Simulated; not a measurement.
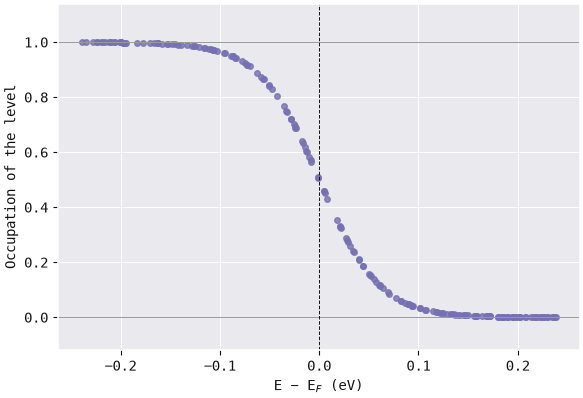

Occupations of the one-electron levels of the k mesh against their energy, from a run on NbRu, space group P4/mmm, 2 atoms in the cell, with the program.

### Which smearing scheme was used (Fermi-Dirac, Gaussian, Methfessel-Paxton or cold), and about what width?

Fermi-Dirac smearing with a width of 0.03 eV. The occupations stay between 0 and 1 and have long exponential tails; the slope at the Fermi level is 1/(4 × width).

The run behind this (2 atoms in its input) took 59 s of wall time on one thread of Arm Neoverse V1, with a peak memory of 0.96 GiB. The host was shared, and the program was a development build.
